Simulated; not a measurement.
# FeSb2: geometry relaxation (part 1 of 2)

FeSb2 (Pnnm, 6 atoms in the cell), computed with DFT PBEsol + D3(BJ), scalar-relativistic, plane waves, PAW, spin-polarised.

The structure derives from an entry of the Crystallography Open Database. It belongs to a series of runs on one base structure; here: volume 18.089 Å³/atom. Figures and captions count atoms from 1; the log counts them from 0 in places.

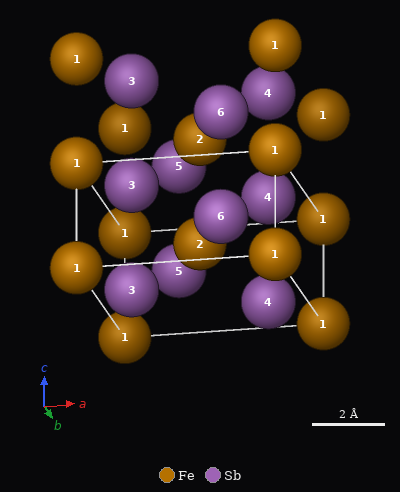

Figure 1. The starting structure (spheres-only view of the cell of the calculation, repeated 1 × 1 × 2, seen at an oblique angle; atoms are numbered from 1 in the order of the input). An atom can appear more than once, as a periodic image.

Input
```yaml
crystal:
  lattice:
    - [5.6487832628, 2.919e-07, 0.0]
    - [3.244e-07, 6.2878110831, 0.0]
    - [0.0, 0.0, 3.0556316248]
  atoms:
    - { symbol: Fe, position: [0.0, 0.0, 0.0017645985], spin: 0.05 }
    - { symbol: Fe, position: [0.5, 0.5, 0.5017645992], spin: -0.05 }
    - { symbol: Sb, position: [0.1914324233, 0.3534730543, 0.0018177005] }
    - { symbol: Sb, position: [0.8085675767, 0.6465269457, 0.0018177005] }
    - { symbol: Sb, position: [0.3085676387, 0.8534729622, 0.5018177006] }
    - { symbol: Sb, position: [0.6914323613, 0.1465270378, 0.5018177006] }
basis:
  ecutwfc: 420
  ecutrho_ratio: 4
kpoints:
  mp_grid: { grid: [4, 4, 8] }
hamiltonian:
  xc: pbesol
  dispersion: d3bj
scf:
  occupations: { method: gaussian, width: 0.05 }
output:
  forces: true
  stress: true
  eigenvalues: true
  populations: true
magnetization:
  spin_polarized: true
relax:
  f_tol: 0.04
  max_steps: 40
  cell: { stress_tol: 0.4, fix: [volume] }
```

Run on 4 threads of Arm Neoverse V2, 24 GiB of memory available, shared host.

Launch command:
```bash
dft run input.yaml --threads 4 --pin off --max-ram 8192MiB --backend cpu --events-out ev --progress --plain --runs-dir out
```

Output
```
Engine: dft, aarch64-unknown-linux-gnu
Pseudopotentials: kind: paw
Pseudopotential: Fe, paw, valence charge 16, recommended cutoff 420 eV (normal), Fe.paw
Pseudopotential: Sb, paw, valence charge 15, recommended cutoff 420 eV (normal), Sb.paw
Functional definition: PBEsol
  exchange = pbesol_x
  correlation = pbesol_c
Crystal: 6 atoms, lattice volume = 108.531 Å³
Basis set: ecut = 420 eV, 2113 PW (Γ), exchange–correlation on 80×90×48 points (8 copies of the dense FFT grid, shifted against one another)
Bands: 56, of which v1, the nominal top of the filled ones, is band 46 counted from 1 (45 counted from 0)
Symmetry: 2 space group operations
Space group: P2 (ITA 3), of the structure as read, at distance tolerance 4.8e-5 Å
Magnetic group: BNS 34.159 (UNI 257), of the structure as read, at distance tolerance 4.8e-5 Å
k-points: 50 of 128 (time reversal used)
Non-local potential: Fe, projectors of the file, l = 0: 3, l = 1: 2, l = 2: 3, l = 3: 1
Non-local potential: Sb, projectors of the file, l = 0: 2, l = 1: 2, l = 2: 2, l = 3: 2
PAW form: soft (Blöchl's): semilocal exchange-correlation on the pseudo side does not see the compensation charge
PAW frozen core: Fe, regenerated for the run's functional, and the local potential with it (the file was generated under x = pbe(κ = 0.804, μ = 0.2195149727645171), c = pbe(β = 0.06672455060314922))
PAW frozen core: Sb, regenerated for the run's functional, and the local potential with it (the file was generated under x = pbe(κ = 0.804, μ = 0.2195149727645171), c = pbe(β = 0.06672455060314922))
PAW one-centre angular grid: Fe, 590 points (default); XC on 64 Gauss nodes
PAW one-centre angular grid: Sb, 590 points (default); XC on 64 Gauss nodes
Initial density: superposition of atomic densities (chi_scale 0.1, normalization cell)
Starting moments: Σ|m| = 0.1 μB on 2 of 6 sites
Starting magnetic order: altermagnet, d-wave, planar spin-momentum locking; spin-degenerate planes through Γ normal to [0 1 0], [1 0 0] of the run's lattice
Initial wavefunctions: pseudopotential atomic-orbital guess
Functional: x = pbesol(κ = 0.804, μ = 0.12345679012345678), c = pbesol(β = 0.046)
SCF iter   1: F=—  HF=-34530.391772 eV  |F-HF|=—  |Δ(HF+E_count)|=         —  Δρ=2.70e-2 (↑2.70e-2 ↓2.70e-2)  dr2=2.91e0  dr2_m=1.45e-4  M=-0.000 μB ∫|m|=0.092 μB  β_m=0.30  ethr=3.10e-3  ⟨swp⟩=6.4  Hψ=21032  notcnv=0  defer=17
Mixer restart at iter 1: flushing history
preconditioner: auto → Resta (q_TF=auto, 2.654 Å⁻¹)  ε∞=3.4  [insulator: Δε(μ)=0.115 eV  Ē_g=20.174 eV  σ=0.050 eV  W_gap=0.64  n_scr=38 (ndim 8)  ℏωp=31.1 eV  f_vac=0.000  D(μ)=1.22/eV (n_scr^D=4)  ε∞_Penn≈3.4]
spin=Collinear: Resta preconditioning applied to the charge; magnetization (m = ρ↑ − ρ↓) channel mixes plain (no charge-response kernel on spin).
SCF iter   2: F=—  HF=-34531.199931 eV  |F-HF|=—  |Δ(HF+E_count)|=   8.08e-1  Δρ=1.86e-2 (↑1.86e-2 ↓1.86e-2)  dr2=2.27e0  dr2_m=1.88e-4  M=0.000 μB ∫|m|=0.085 μB  β_m=0.65  ethr=3.10e-3  ⟨swp⟩=2.0  Hψ=7160  notcnv=0  defer=316
SCF iter   3: F=—  HF=-34533.569754 eV  |F-HF|=—  |Δ(HF+E_count)|=    2.37e0  Δρ=1.10e-2 (↑1.10e-2 ↓1.10e-2)  dr2=3.71e-1  dr2_m=2.49e-4  M=-0.000 μB ∫|m|=0.071 μB  β_m=0.73  ethr=2.46e-3  ⟨swp⟩=3.0  Hψ=8557  notcnv=0  defer=320
SCF iter   4: F=—  HF=-34533.634685 eV  |F-HF|=—  |Δ(HF+E_count)|=   6.49e-2  Δρ=2.84e-3 (↑2.81e-3 ↓2.84e-3)  dr2=3.99e-2  dr2_m=9.45e-5  M=0.000 μB ∫|m|=0.055 μB  β_m=0.74  ethr=4.03e-4  ⟨swp⟩=3.1  Hψ=9396  notcnv=0  defer=298
SCF iter   5: F=—  HF=-34533.626864 eV  |F-HF|=—  |Δ(HF+E_count)|=         —  Δρ=2.48e-3 (↑2.48e-3 ↓2.32e-3)  dr2=1.95e-2  dr2_m=6.95e-4  M=-0.000 μB ∫|m|=0.023 μB  β_m=0.74  ethr=4.34e-5  ⟨swp⟩=2.0  Hψ=7544  notcnv=0  defer=298
Mixer restart at iter 5: flushing history
SCF iter   6: F=—  HF=-34533.638607 eV  |F-HF|=—  |Δ(HF+E_count)|=   1.17e-2  Δρ=3.04e-3 (↑2.89e-3 ↓3.04e-3)  dr2=2.66e-2  dr2_m=1.91e-4  M=0.000 μB ∫|m|=0.013 μB  β_m=0.48  ethr=2.12e-5  ⟨swp⟩=2.0  Hψ=10900  notcnv=0  defer=298
SCF iter   7: F=—  HF=-34533.632346 eV  |F-HF|=—  |Δ(HF+E_count)|=   6.26e-3  Δρ=6.21e-4 (↑6.21e-4 ↓4.95e-4)  dr2=7.19e-4  dr2_m=1.97e-4  M=-0.000 μB ∫|m|=0.012 μB  β_m=0.67  ethr=2.12e-5  ⟨swp⟩=2.1  Hψ=11537  notcnv=0  defer=294
SCF iter   8: F=—  HF=-34533.632688 eV  |F-HF|=—  |Δ(HF+E_count)|=   3.42e-4  Δρ=4.98e-4 (↑3.31e-4 ↓4.98e-4)  dr2=6.90e-4  dr2_m=9.39e-6  M=-0.000 μB ∫|m|=0.003 μB  β_m=0.55  ethr=7.81e-7  ⟨swp⟩=2.1  Hψ=9862  notcnv=0  defer=294
SCF iter   9: F=—  HF=-34533.632640 eV  |F-HF|=—  |Δ(HF+E_count)|=   4.85e-5  Δρ=2.70e-4 (↑2.70e-4 ↓2.56e-4)  dr2=2.45e-4  dr2_m=2.55e-6  M=-0.000 μB ∫|m|=0.002 μB  β_m=0.58  ethr=7.50e-7  ⟨swp⟩=2.0  Hψ=6549  notcnv=0  defer=294
SCF iter  10: F=—  HF=-34533.632687 eV  |F-HF|=—  |Δ(HF+E_count)|=   4.76e-5  Δρ=8.64e-5 (↑7.00e-5 ↓8.64e-5)  dr2=1.81e-5  dr2_m=2.26e-6  M=-0.000 μB ∫|m|=0.001 μB  β_m=0.79  ethr=2.66e-7  ⟨swp⟩=2.0  Hψ=6600  notcnv=0  defer=294
SCF iter  11: F=—  HF=-34533.632687 eV  |F-HF|=—  |Δ(HF+E_count)|=   2.02e-7  Δρ=1.68e-5 (↑1.57e-5 ↓1.68e-5)  dr2=8.82e-7  dr2_m=1.07e-9  M=-0.000 μB ∫|m|=0.000 μB  β_m=0.76  ethr=1.96e-8  ⟨swp⟩=2.0  Hψ=6835  notcnv=0  defer=294
SCF iter  12: F=—  HF=-34533.632687 eV  |F-HF|=—  |Δ(HF+E_count)|=   2.39e-8  Δρ=4.74e-6 (↑4.74e-6 ↓4.31e-6)  dr2=1.19e-7  dr2_m=3.39e-10  M=-0.000 μB ∫|m|=0.000 μB  β_m=0.88  ethr=9.58e-10  ⟨swp⟩=2.0  Hψ=8754  notcnv=0  defer=294
SCF iter  13: F=—  HF=-34533.632687 eV  |F-HF|=—  |Δ(HF+E_count)|=   2.79e-8  Δρ=2.46e-6 (↑2.46e-6 ↓2.29e-6)  dr2=2.71e-8  dr2_m=4.47e-11  M=-0.000 μB ∫|m|=0.000 μB  β_m=0.80  ethr=1.29e-10  ⟨swp⟩=2.0  Hψ=6424  notcnv=0  defer=294
SCF iter  14: F=-34533.632687 eV  HF=-34533.632687 eV  |F-HF|=3.01e-8  |Δ(HF+E_count)|=   3.17e-9  Δρ=2.31e-6 (↑2.27e-6 ↓2.31e-6)  dr2=3.15e-8  dr2_m=9.87e-13  M=-0.000 μB ∫|m|=0.000 μB  ethr=2.95e-11  ⟨swp⟩=9.3  Hψ=22035  notcnv=0
WARN: the starting moments were not kept: the SCF closed with an absolute magnetisation of 1.8e-6 μB, where they sum to 0.1 μB in size (2 sites). That is at most 0.1 of that sum. Measured as dr2_m measures the in/out step, that magnetisation stands 1.6e-12 eV from none, at or under the dr2_threshold of 1.0e-7 eV: it is no larger than a step whose dr2_m would equal this threshold. The system may hold no moment; this SCF shows only that its start led to no more than that. To try another start: raise the starting moments (crystal.atoms[].spin, magnetization.per_species, magnetization.initial_magnetization, or on a non-collinear deck that types none of these the spinor_matrix: blocks that start its atoms; where the total moment is fixed, keep their sum and leave initial_magnetization as it is; typed ones take the place of any that the run laid by itself, positive ones on a crystal's lanthanoids without a Hubbard term where scf.initial_density.shell_occupations: [] is typed) or, if the notice of its spin-set hold's release reads "site moments contracting" or "site moments show no strong build", lengthen the hold (scf.mixing.spin_hold: { on: { confirm: 4 } }). Each may lead to a state that holds a moment. A second SCF, from the converged charge density, with the starting moments and any scf.initial_density.shell_occupations laid on it anew, would have followed, and was not run: the deck does not ask for one (magnetization.retry_lost_moments is false, the default). To let it run, set magnetization.retry_lost_moments: true and run the deck again, where that key's refused combinations let it; where memory then withholds it, that run's warning says so.
SCF 1 converged in 14 iterations: F = -34533.632687 eV  dr2 = 3.15e-8
  greatest PAW one-centre occupation: 1.001 electrons in one spin orbital (limit 2), on the Fe atom at site 0 (counted from 0), in its partial waves of l = 1
relax step   1: F+E_penalty+E_count = -34533.63268739 eV  Δ(F+E_penalty+E_count) = +0.000e0 eV  max|allowed force component| = 1.421e-1 eV/Å  Δτ_max = 0.0000 Å  P = +4.245 GPa  Ω = 108.531 Å³  fix = [volume]  reactions: volume +4.245 GPa  (14 SCF iters, dr2 threshold 1.00e-7 eV, accepted)
Basis set: ecut = 420 eV, 2101 PW (Γ), exchange–correlation on 80×90×48 points (8 copies of the dense FFT grid, shifted against one another)
Initial density: handed on by an earlier stage of this run
Starting moments: Σ|m| = 0.1 μB on 2 of 6 sites; this step starts from the density that it was given
Initial wavefunctions: those handed on with the density
iter 1 solved again at ethr=9.27e-6 eV; its pass at ethr=3.10e-3 eV (dr2=8.53e-3 eV) is discarded
SCF iter   1: F=—  HF=-34533.626829 eV  |F-HF|=—  |Δ(HF+E_count)|=         —  Δρ=1.93e-3 (↑1.93e-3 ↓1.93e-3)  dr2=9.03e-3  dr2_m=1.31e-6  M=-0.000 μB ∫|m|=0.000 μB  β_m=0.65  ethr=9.27e-6  ⟨swp⟩=2.2  Hψ=27941  notcnv=0
preconditioner: auto → Kerker (q_TF=auto, 2.488 Å⁻¹)  [metal: Δε(μ)=0.035 eV  Ē_g=20.494 eV  σ=0.050 eV  W_gap=0.38  n_scr=30 (ndim 8)  ℏωp=31.1 eV  f_vac=0.000  D(μ)=0.74/eV (n_scr^D=4)]
spin=Collinear: Kerker preconditioning applied to the charge; magnetization (m = ρ↑ − ρ↓) channel mixes plain (no charge-response kernel on spin).
SCF iter   2: F=—  HF=-34533.625396 eV  |F-HF|=—  |Δ(HF+E_count)|=   1.43e-3  Δρ=9.67e-4 (↑9.67e-4 ↓9.67e-4)  dr2=2.47e-3  dr2_m=2.26e-7  M=-0.000 μB ∫|m|=0.000 μB  β_m=0.50  ethr=9.27e-6  ⟨swp⟩=2.0  Hψ=10956  notcnv=0
SCF iter   3: F=—  HF=-34533.625785 eV  |F-HF|=—  |Δ(HF+E_count)|=   3.89e-4  Δρ=4.56e-4 (↑4.56e-4 ↓4.56e-4)  dr2=7.03e-4  dr2_m=8.06e-8  M=-0.000 μB ∫|m|=0.000 μB  β_m=0.60  ethr=2.69e-6  ⟨swp⟩=2.0  Hψ=10686  notcnv=0
SCF iter   4: F=—  HF=-34533.625999 eV  |F-HF|=—  |Δ(HF+E_count)|=   2.14e-4  Δρ=2.36e-4 (↑2.36e-4 ↓2.36e-4)  dr2=2.91e-4  dr2_m=7.38e-11  M=-0.000 μB ∫|m|=0.000 μB  β_m=0.80  ethr=7.65e-7  ⟨swp⟩=2.1  Hψ=7016  notcnv=0
SCF iter   5: F=—  HF=-34533.626260 eV  |F-HF|=—  |Δ(HF+E_count)|=   2.61e-4  Δρ=8.11e-5 (↑8.11e-5 ↓8.11e-5)  dr2=6.30e-5  dr2_m=5.63e-11  M=0.000 μB ∫|m|=0.000 μB  β_m=0.90  ethr=3.16e-7  ⟨swp⟩=2.0  Hψ=8908  notcnv=0
SCF iter   6: F=—  HF=-34533.626267 eV  |F-HF|=—  |Δ(HF+E_count)|=   7.08e-6  Δρ=2.79e-5 (↑2.79e-5 ↓2.79e-5)  dr2=3.77e-6  dr2_m=5.14e-13  M=0.000 μB ∫|m|=0.000 μB  β_m=0.89  ethr=6.85e-8  ⟨swp⟩=2.0  Hψ=7370  notcnv=0
SCF iter   7: F=—  HF=-34533.626266 eV  |F-HF|=—  |Δ(HF+E_count)|=   1.09e-6  Δρ=2.39e-5 (↑2.39e-5 ↓2.39e-5)  dr2=1.45e-6  dr2_m=7.02e-13  M=0.000 μB ∫|m|=0.000 μB  β_m=0.72  ethr=4.10e-9  ⟨swp⟩=2.0  Hψ=10108  notcnv=0
SCF iter   8: F=—  HF=-34533.626266 eV  |F-HF|=—  |Δ(HF+E_count)|=   4.34e-7  Δρ=5.37e-6 (↑5.36e-6 ↓5.37e-6)  dr2=1.20e-7  dr2_m=2.81e-13  M=0.000 μB ∫|m|=0.000 μB  β_m=0.79  ethr=1.58e-9  ⟨swp⟩=2.0  Hψ=10098  notcnv=0
SCF iter   9: F=—  HF=-34533.626266 eV  |F-HF|=—  |Δ(HF+E_count)|=   3.85e-7  Δρ=3.64e-6 (↑3.64e-6 ↓3.64e-6)  dr2=7.06e-8  dr2_m=7.58e-15  M=0.000 μB ∫|m|=0.000 μB  β_m=0.89  ethr=1.30e-10  ⟨swp⟩=2.0  Hψ=10154  notcnv=0
SCF iter  10: F=-34533.626266 eV  HF=-34533.626266 eV  |F-HF|=4.72e-7  |Δ(HF+E_count)|=   2.03e-7  Δρ=9.81e-6 (↑9.81e-6 ↓9.81e-6)  dr2=4.97e-7  dr2_m=3.90e-16  M=0.000 μB ∫|m|=0.000 μB  ethr=7.67e-11  ⟨swp⟩=2.1  Hψ=20524  notcnv=0
the starting moments were not kept: the SCF closed with an absolute magnetisation of 3.7e-8 μB, where they sum to 0.1 μB in size (2 sites). That is at most 0.1 of that sum. Measured as dr2_m measures the in/out step, that magnetisation stands 7.2e-16 eV from none, at or under the dr2_threshold of 6.0e-7 eV: it is no larger than a step whose dr2_m would equal this threshold.
SCF 2 converged in 10 iterations: F = -34533.626266 eV  dr2 = 4.97e-7
relax step   2: F+E_penalty+E_count = -34533.62626587 eV  Δ(F+E_penalty+E_count) = +6.422e-3 eV  max|allowed force component| = 7.341e-2 eV/Å  Δτ_max = 0.0229 Å  P = +3.623 GPa  Ω = 108.531 Å³  energy of the carried Pulay correction = +1.746e-17 eV  fix = [volume]  (10 SCF iters, dr2 threshold 6.00e-7 eV, rejected (line search))
Basis set: ecut = 420 eV, 2117 PW (Γ), exchange–correlation on 80×90×48 points (8 copies of the dense FFT grid, shifted against one another)
iter 1 solved again at ethr=3.25e-6 eV; its pass at ethr=3.10e-3 eV (dr2=2.99e-3 eV) is discarded
SCF iter   1: F=—  HF=-34533.641937 eV  |F-HF|=—  |Δ(HF+E_count)|=         —  Δρ=1.14e-3 (↑1.14e-3 ↓1.14e-3)  dr2=3.12e-3  dr2_m=4.63e-7  M=0.000 μB ∫|m|=0.000 μB  β_m=0.65  ethr=3.25e-6  ⟨swp⟩=2.1  Hψ=27033  notcnv=0
preconditioner: auto → Kerker (q_TF=auto, 2.488 Å⁻¹)  [metal: Δε(μ)=0.033 eV  Ē_g=20.495 eV  σ=0.050 eV  W_gap=0.35  n_scr=30 (ndim 8)  ℏωp=31.1 eV  f_vac=0.000  D(μ)=0.75/eV (n_scr^D=4)]
spin=Collinear: Kerker preconditioning applied to the charge; magnetization (m = ρ↑ − ρ↓) channel mixes plain (no charge-response kernel on spin).
SCF iter   2: F=—  HF=-34533.641623 eV  |F-HF|=—  |Δ(HF+E_count)|=   3.14e-4  Δρ=5.58e-4 (↑5.58e-4 ↓5.58e-4)  dr2=8.61e-4  dr2_m=8.00e-8  M=0.000 μB ∫|m|=0.000 μB  β_m=0.54  ethr=3.25e-6  ⟨swp⟩=2.0  Hψ=8927  notcnv=0
SCF iter   3: F=—  HF=-34533.641728 eV  |F-HF|=—  |Δ(HF+E_count)|=   1.05e-4  Δρ=2.58e-4 (↑2.58e-4 ↓2.58e-4)  dr2=2.37e-4  dr2_m=2.28e-8  M=0.000 μB ∫|m|=0.000 μB  β_m=0.63  ethr=9.36e-7  ⟨swp⟩=2.0  Hψ=10196  notcnv=0
SCF iter   4: F=—  HF=-34533.641753 eV  |F-HF|=—  |Δ(HF+E_count)|=   2.51e-5  Δρ=1.26e-4 (↑1.26e-4 ↓1.26e-4)  dr2=8.21e-5  dr2_m=1.37e-10  M=-0.000 μB ∫|m|=0.000 μB  β_m=0.81  ethr=2.58e-7  ⟨swp⟩=2.0  Hψ=7144  notcnv=0
SCF iter   5: F=—  HF=-34533.641808 eV  |F-HF|=—  |Δ(HF+E_count)|=   5.49e-5  Δρ=3.42e-5 (↑3.42e-5 ↓3.42e-5)  dr2=1.22e-5  dr2_m=7.86e-12  M=-0.000 μB ∫|m|=0.000 μB  β_m=0.91  ethr=8.93e-8  ⟨swp⟩=2.1  Hψ=9631  notcnv=0
SCF iter   6: F=—  HF=-34533.641808 eV  |F-HF|=—  |Δ(HF+E_count)|=   2.60e-7  Δρ=1.94e-5 (↑1.94e-5 ↓1.94e-5)  dr2=1.17e-6  dr2_m=3.88e-13  M=-0.000 μB ∫|m|=0.000 μB  β_m=0.84  ethr=1.33e-8  ⟨swp⟩=2.0  Hψ=7671  notcnv=0
SCF iter   7: F=—  HF=-34533.641808 eV  |F-HF|=—  |Δ(HF+E_count)|=   1.66e-7  Δρ=1.31e-5 (↑1.30e-5 ↓1.31e-5)  dr2=4.54e-7  dr2_m=3.53e-13  M=-0.000 μB ∫|m|=0.000 μB  β_m=0.71  ethr=1.27e-9  ⟨swp⟩=2.0  Hψ=10204  notcnv=0
SCF iter   8: F=—  HF=-34533.641808 eV  |F-HF|=—  |Δ(HF+E_count)|=   6.04e-8  Δρ=4.24e-6 (↑4.24e-6 ↓4.24e-6)  dr2=6.94e-8  dr2_m=1.12e-13  M=-0.000 μB ∫|m|=0.000 μB  β_m=0.84  ethr=4.94e-10  ⟨swp⟩=2.0  Hψ=10008  notcnv=0
SCF iter   9: F=—  HF=-34533.641808 eV  |F-HF|=—  |Δ(HF+E_count)|=   1.68e-7  Δρ=2.43e-6 (↑2.43e-6 ↓2.43e-6)  dr2=2.81e-8  dr2_m=1.20e-14  M=-0.000 μB ∫|m|=0.000 μB  β_m=0.92  ethr=7.55e-11  ⟨swp⟩=2.0  Hψ=10056  notcnv=0
SCF iter  10: F=—  HF=-34533.641808 eV  |F-HF|=—  |Δ(HF+E_count)|=   4.36e-8  Δρ=9.91e-7 (↑9.90e-7 ↓9.91e-7)  dr2=4.03e-9  dr2_m=1.07e-15  M=-0.000 μB ∫|m|=0.000 μB  β_m=0.96  ethr=3.05e-11  ⟨swp⟩=2.1  Hψ=9937  notcnv=0
SCF iter  11: F=—  HF=-34533.641808 eV  |F-HF|=—  |Δ(HF+E_count)|=  1.53e-10  Δρ=5.77e-7 (↑5.77e-7 ↓5.77e-7)  dr2=1.28e-9  dr2_m=9.63e-16  M=0.000 μB ∫|m|=0.000 μB  β_m=0.79  ethr=4.38e-12  ⟨swp⟩=2.7  Hψ=10420  notcnv=0
SCF iter  12: F=—  HF=-34533.641808 eV  |F-HF|=—  |Δ(HF+E_count)|=  6.69e-10  Δρ=2.15e-7 (↑2.15e-7 ↓2.15e-7)  dr2=1.99e-10  dr2_m=1.31e-16  M=-0.000 μB ∫|m|=0.000 μB  β_m=0.89  ethr=1.39e-12  ⟨swp⟩=2.0  Hψ=6894  notcnv=0
SCF iter  13: F=-34533.641808 eV  HF=-34533.641808 eV  |F-HF|=4.22e-10  |Δ(HF+E_count)|=  2.04e-10  Δρ=3.02e-7 (↑3.02e-7 ↓3.02e-7)  dr2=4.40e-10  dr2_m=5.15e-18  M=-0.000 μB ∫|m|=0.000 μB  ethr=1.00e-12  ⟨swp⟩=2.1  Hψ=13934  notcnv=0
the starting moments were not kept: the SCF closed with an absolute magnetisation of 3.7e-9 μB, where they sum to 0.1 μB in size (2 sites). That is at most 0.1 of that sum. Measured as dr2_m measures the in/out step, that magnetisation stands 9.4e-18 eV from none, at or under the dr2_threshold of 3.8e-9 eV: it is no larger than a step whose dr2_m would equal this threshold.
SCF 3 converged in 13 iterations: F = -34533.641808 eV  dr2 = 4.40e-10
  greatest PAW one-centre occupation: 1.001 electrons in one spin orbital (limit 2), on the Fe atom at site 1 (counted from 0), in its partial waves of l = 1
```

The run behind this (6 atoms in its input) took 1.7 min (wall time) on 4 threads of Arm Neoverse V2. The machine was shared, so the time is rough. The program was a development build.
